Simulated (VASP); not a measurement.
**Single-point calculation of Ga (part 1 of 2)**

System: Ga (slab, 10 atoms in the cell).
Method: Kohn-Sham DFT of a periodic cell, PBE, VASP PAW PBE potentials, recommended, no spin polarisation (VASP 6.6.1).

The structure derives from an entry of the Crystallography Open Database. It belongs to a series of runs on one base structure; here: grid = ENCUT=520 k=4x4x1 vacuum=12 LDIPOL=True ISMEAR=1 SIGMA=0.1 EDIFF=1e-07.

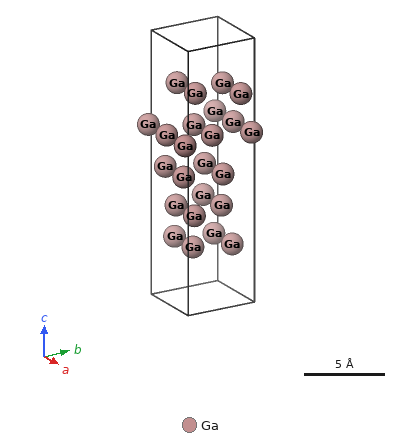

The structure (spheres-only view of the 2 × 1 repeat of the cell, with the vacuum cut short, seen slightly off an axis).

## INCAR
```
SYSTEM = Ga
PREC = Accurate
ENCUT = 520
EDIFF = 1E-7
ISMEAR = 1
SIGMA = 0.1
LREAL = .False.
LASPH = .True.
NELM = 120
ALGO = Normal
ISIF = 2
LWAVE = .False.
LCHARG = .False.
LDIPOL = .True.
IDIPOL = 3
DIPOL = 0.5 0.5 0.500
GGA = PE
NBANDS = 83
LVHAR = .True.
LVACPOTAV = .True.
```

## KPOINTS
```
Automatic mesh
0
Gamma
  4 4 1
  0 0 0
```

## POSCAR
```
Ga
1.0
    2.9000000000      0.0000000000      0.0000000000
   -1.4500000000      5.1549127054      0.0000000000
    0.0000000000      0.0000000000     22.0790365559
Ga
10
Direct
    0.4135949169      0.8271898337      0.2717509881
    0.1536454811      0.3072909622      0.2753739883
    0.6026750495      0.2053500990      0.3849697440
    0.3427256138      0.6854512275      0.3885927442
    0.7917551822      0.5835103643      0.4981884999
    0.5318057464      0.0636114928      0.5018115001
    0.9808353148      0.9616706296      0.6114072558
    0.7208858791      0.4417717581      0.6150302560
    0.1699154475      0.3398308949      0.7246260117
    0.9099660117      0.8199320234      0.7282490119
```

Run on 1 thread of Intel Xeon (Emerald Rapids), 128 GiB of memory available, shared host.

Run as:
```bash
cat potpaw_PBE.64/Ga_d/POTCAR > POTCAR
mpirun -np 1 vasp_std > vasp.out
```

## OSZICAR
```
N       E                     dE             d eps       ncg     rms          rms(c)
DAV:   1     0.125224763443E+04    0.12522E+04   -0.60967E+04  1261   0.249E+03
DAV:   2     0.203514606077E+03   -0.10487E+04   -0.10040E+04  1162   0.670E+02
DAV:   3    -0.127614300439E+02   -0.21628E+03   -0.20675E+03  1361   0.204E+02
DAV:   4    -0.278687888919E+02   -0.15107E+02   -0.14743E+02  1324   0.550E+01
DAV:   5    -0.285278022142E+02   -0.65901E+00   -0.65636E+00  1468   0.117E+01    0.316E+00
DAV:   6    -0.281019890442E+02    0.42581E+00   -0.82079E-01  1332   0.172E+01    0.187E+00
DAV:   7    -0.280366070883E+02    0.65382E-01   -0.56549E-01  1364   0.106E+01    0.106E+00
DAV:   8    -0.280146400355E+02    0.21967E-01   -0.36673E-01  1340   0.733E+00    0.407E-01
DAV:   9    -0.280135361759E+02    0.11039E-02   -0.12655E-01  1388   0.398E+00    0.216E-01
DAV:  10    -0.280109889151E+02    0.25473E-02   -0.27538E-02  1468   0.275E+00    0.103E-01
DAV:  11    -0.280098458804E+02    0.11430E-02   -0.80075E-03  1260   0.114E+00    0.732E-02
DAV:  12    -0.280085533991E+02    0.12925E-02   -0.43764E-03  1300   0.124E+00    0.554E-02
DAV:  13    -0.280084008007E+02    0.15260E-03   -0.14250E-03  1292   0.571E-01    0.346E-02
DAV:  14    -0.280089080497E+02   -0.50725E-03   -0.10033E-03  1260   0.498E-01    0.300E-02
DAV:  15    -0.280094138489E+02   -0.50580E-03   -0.42493E-04  1516   0.245E-01    0.130E-02
DAV:  16    -0.280098300525E+02   -0.41620E-03   -0.55825E-04  1305   0.372E-01    0.229E-02
DAV:  17    -0.280098622417E+02   -0.32189E-04   -0.14901E-04  1260   0.205E-01    0.510E-03
DAV:  18    -0.280100153899E+02   -0.15315E-03   -0.37739E-05  1232   0.113E-01    0.559E-03
DAV:  19    -0.280100518040E+02   -0.36414E-04   -0.31838E-05  1292   0.616E-02    0.224E-03
DAV:  20    -0.280100608041E+02   -0.90001E-05   -0.75058E-06  1612   0.209E-02    0.710E-04
DAV:  21    -0.280100621895E+02   -0.13854E-05   -0.85306E-07  1388   0.995E-03    0.569E-04
DAV:  22    -0.280100631490E+02   -0.95954E-06   -0.35556E-07   996   0.682E-03    0.225E-04
DAV:  23    -0.280100633213E+02   -0.17224E-06   -0.48012E-08   812   0.277E-03    0.183E-04
DAV:  24    -0.280100633274E+02   -0.61627E-08   -0.33903E-08   772   0.163E-03
   1 F= -.28010063E+02 E0= -.28012388E+02  d E =0.697280E-02
```

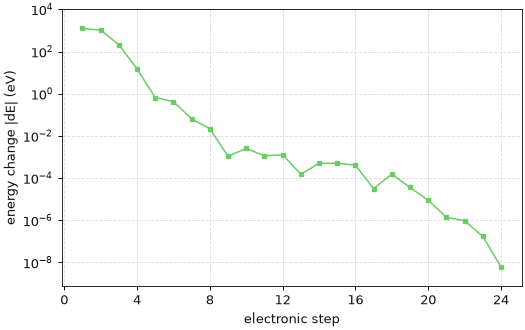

Convergence of the self-consistent field: energy change |dE| against the electronic step. It takes 24 electronic steps.

## Parts of OUTCAR
```
SYSTEM = Ga
   PREC = Accurate
   ENCUT = 520
   EDIFF = 1E-7
   ISMEAR = 1
   LREAL = .False.
   LASPH = .True.
   NELM = 120
   ISIF = 2
   GGA = PE

 Found      7 irreducible k-points:

 Following reciprocal coordinates:
            Coordinates               Weight
  0.000000  0.000000  0.000000      1.000000
  0.250000  0.000000  0.000000      4.000000
  0.500000  0.000000  0.000000      2.000000
  0.000000  0.250000  0.000000      2.000000
  0.250000  0.250000  0.000000      4.000000
  0.500000  0.250000  0.000000      2.000000
   k-points           NKPTS =      7   k-points in BZ     NKDIM =      7   number of bands    NBANDS=     83
   number of dos      NEDOS =    301   number of ions     NIONS =     10
   total plane-waves  NPLWV = 161280
   dimension x,y,z NGX =    24 NGY =   40 NGZ =  168
   dimension x,y,z NGXF=    48 NGYF=   80 NGZF=  336
   ions per type =              10
   NGX,Y,Z   is equivalent  to a cutoff of  13.76, 12.42, 12.65 a.u.
   NGXF,Y,Z  is equivalent  to a cutoff of  27.52, 24.84, 25.30 a.u.
 SYSTEM =  Ga
   PREC   = accura    normal or accurate (medium, high low for compatibility)
   ISTART =      0    job   : 0-new  1-cont  2-samecut
   ICHARG =      2    charge: 1-file 2-atom 10-const
   ISPIN  =      1    spin polarized calculation?
   LNONCOLLINEAR =      F non collinear calculations
   LSORBIT =      F    spin-orbit coupling
   LASPH  =      T    aspherical Exc in radial PAW
   ENCUT  =  520.0 eV  38.22 Ry    6.18 a.u.   5.39  9.96 41.05*2*pi/ulx,y,z
   NELM   =    120;   NELMIN=  2; NELMDL= -5     # of ELM steps
   EDIFF  = 0.1E-06   stopping-criterion for ELM
   LREAL  =      F    real-space projection
   EDIFFG = 0.1E-05   stopping-criterion for IOM
   NSW    =      0    number of steps for IOM
   IBRION =     -1    ionic relax: 0-MD 1-quasi-New 2-CG
   NFREE  =      0    steps in history (QN), initial steepest desc. (CG)
   ISIF   =      2    stress and relaxation
   ISYM   =      2    0-nonsym 1-usesym 2-fastsym
   POTIM  = 0.5000    time-step for ionic-motion
   TEBEG  =    0.0;   TEEND  =   0.0 temperature during run
   PSTRESS=    0.0 pullay stress
   NELECT =     130.0000    total number of electrons
   NUPDOWN=      -1.0000    fix difference up-down
   EMIN   =  10.00;   EMAX   =-10.00  energy-range for DOS
   EFERMI =   0.00;   METHOD = LEGACY
   ISMEAR =     1;   SIGMA  =   0.10  broadening in eV -4-tet -1-fermi 0-gaus
   EFERMI_NEDOS =   21; number of points for ismear=-14 and -15
   IALGO  =     38    algorithm
   IMIX   =      4    mixing-type and parameters
     AMIX     =   0.40;   BMIX     =  1.00
     AMIX_MAG =   1.60;   BMIX_MAG =  1.00
  volume/ion in A,a.u.               =      33.01       222.74
  Fermi-wavevector in a.u.,A,eV,Ry     =   1.200023  2.267714 19.593132  1.440055
  Thomas-Fermi vector in A             =   2.335870
   LORBIT       =      0    0 simple, 1 ext, 2 COOP (PROOUT), +10 PAW based schemes
   GGA     = PE    functional components
   LHFCALC =     F    Hartree Fock is set to
   AEXX    =    0.0000 exact exchange contribution
   IVDW    =     0    specifies the selected vdW correction
   LEPSILON=     F    determine dielectric tensor
   LRPA    =     F    only Hartree local field effects (RPA)
 non-spin polarized calculation
 Methfessel and Paxton  Order N= 1 SIGMA  =   0.10
  energy-cutoff  :      520.00
  volume of cell :      330.06
 maximum number of plane-waves:      8931
 NGX is ok and might be reduce to    24
   NGX = 11   NGY = 19   NGZ = 83

 dipolmoment           0.000000      0.000000     -0.000000 electrons x Angstroem

 number of electron     130.0000050 magnetization

 dipolmoment           0.000000      0.000000      0.000003 electrons x Angstroem

 Free energy of the ion-electron system (eV)
  ---------------------------------------------------
  ext. energy  EPLUGINS =         0.00000000
  ---------------------------------------------------
  free energy    TOTEN  =       -28.01006333 eV

  energy without entropy =      -28.01703613  energy(sigma->0) =      -28.01238759

 E-fermi :   1.3727     XC(G=0):  -6.9598     alpha+bet : -6.6450

 val. band max:        1.2907477140   @ k =   0.2500   0.0000   0.0000
 cond. band min:       1.3813037000   @ k =   0.5000   0.0000   0.0000
 fundamental gap:      0.0905559860
 Fermi energy:         1.3727087669

 k-point     1 :       0.0000    0.0000    0.0000
  band No.  band energies     occupation
      1     -13.7299      2.00000
      2     -13.7280      2.00000
      3     -13.7126      2.00000
      4     -13.7125      2.00000
      5     -13.7063      2.00000
      6     -13.6765      2.00000
      7     -13.6738      2.00000
      8     -13.6704      2.00000
      9     -13.6598      2.00000
     10     -13.6496      2.00000
     11     -13.6405      2.00000
     12     -13.6396      2.00000
     13     -13.6218      2.00000
     14     -13.6053      2.00000
     15     -13.5786      2.00000
     16     -13.5733      2.00000
     17     -13.5593      2.00000
     18     -13.5522      2.00000
     19     -13.5438      2.00000
     20     -13.5412      2.00000
     21     -13.5260      2.00000
     22     -13.5160      2.00000
     23     -13.4889      2.00000
     24     -13.4885      2.00000
     25     -13.4720      2.00000
     26     -13.4628      2.00000
     27     -13.4527      2.00000
     28     -13.4525      2.00000
     29     -13.4222      2.00000
     30     -13.4185      2.00000
     31     -13.4128      2.00000
     32     -13.4092      2.00000
     33     -13.4009      2.00000
     34     -13.4001      2.00000
     35     -13.3866      2.00000
     36     -13.3811      2.00000
     37     -13.3745      2.00000
     38     -13.3703      2.00000
     39     -13.3669      2.00000
     40     -13.3633      2.00000
     41     -13.3527      2.00000
     42     -13.3488      2.00000
     43     -13.3479      2.00000
     44     -13.3376      2.00000
     45     -13.3357      2.00000
     46     -13.3238      2.00000
     47     -13.2915      2.00000
     48     -13.2910      2.00000
     49     -13.2883      2.00000
     50     -13.2260      2.00000
     51      -9.5904      2.00000
     52      -9.0094      2.00000
     53      -7.9733      2.00000
     54      -6.5961      2.00000
     55      -4.9997      2.00000
     56      -4.0255      2.00000
     57      -3.7850      2.00000
     58      -3.2906      2.00000
     59      -2.6770      2.00000
     60      -2.1994      2.00000
     61      -2.0374      2.00000
     62      -1.7217      2.00000
     63      -0.7589      2.00000
     64      -0.6750      2.00000
     65       0.1745      2.00000
     66       0.5314      2.00000
     67       0.8530      2.00000
     68       2.5860     -0.00000
     69       3.6341      0.00000
     70       3.6875      0.00000
     71       4.4880      0.00000
     72       5.3084      0.00000
     73       5.7825      0.00000
     74       5.9565      0.00000
     75       7.1555      0.00000
     76       8.3961      0.00000
     77       8.5787      0.00000

 k-point     2 :       0.2500    0.0000    0.0000
  band No.  band energies     occupation
      1     -13.7104      2.00000
      2     -13.7023      2.00000
      3     -13.6778      2.00000
      4     -13.6636      2.00000
      5     -13.6603      2.00000
      6     -13.6574      2.00000
      7     -13.6506      2.00000
      8     -13.6371      2.00000
      9     -13.6233      2.00000
     10     -13.6091      2.00000
     11     -13.6027      2.00000
     12     -13.5865      2.00000
     13     -13.5854      2.00000
     14     -13.5807      2.00000
     15     -13.5697      2.00000
     16     -13.5553      2.00000
     17     -13.5433      2.00000
     18     -13.5403      2.00000
     19     -13.5316      2.00000
     20     -13.5304      2.00000
     21     -13.5209      2.00000
     22     -13.5091      2.00000
     23     -13.4932      2.00000
     24     -13.4859      2.00000
     25     -13.4692      2.00000
     26     -13.4616      2.00000
     27     -13.4567      2.00000
     28     -13.4485      2.00000
     29     -13.4459      2.00000
     30     -13.4312      2.00000
     31     -13.4276      2.00000
     32     -13.4243      2.00000
     33     -13.4150      2.00000
     34     -13.4104      2.00000
     35     -13.4065      2.00000
     36     -13.4019      2.00000
     37     -13.3966      2.00000
     38     -13.3891      2.00000
     39     -13.3880      2.00000
     40     -13.3820      2.00000
     41     -13.3714      2.00000
     42     -13.3642      2.00000
     43     -13.3566      2.00000
     44     -13.3447      2.00000
     45     -13.3286      2.00000
     46     -13.3272      2.00000
     47     -13.3162      2.00000
     48     -13.2894      2.00000
     49     -13.2718      2.00000
     50     -13.2342      2.00000
     51      -8.3631      2.00000
     52      -7.7856      2.00000
     53      -6.7619      2.00000
     54      -5.4127      2.00000
     55      -4.0914      2.00000
     56      -3.7675      2.00000
     57      -3.4830      2.00000
     58      -2.5566      2.00000
     59      -1.3965      2.00000
     60      -0.8362      2.00000
     61      -0.6895      2.00000
     62      -0.3045      2.00000
     63       0.2861      2.00000
     64       0.6250      2.00000
     65       1.2907      1.98979
     66       1.6908     -0.00007
     67       1.9974     -0.00000
     68       2.5212     -0.00000
     69       3.0718     -0.00000
     70       3.1334     -0.00000
     71       3.5907      0.00000
     72       3.6920      0.00000
     73       3.8271      0.00000
     74       4.2892      0.00000
     75       4.9073      0.00000
     76       5.0623      0.00000
     77       5.2056      0.00000
```

Time and hardware: the PBE single point behind this (10 atoms in its input) took 3.9 min of wall time on one MPI rank of Intel Xeon Platinum 8559C (Emerald Rapids). The machine was shared with other jobs.
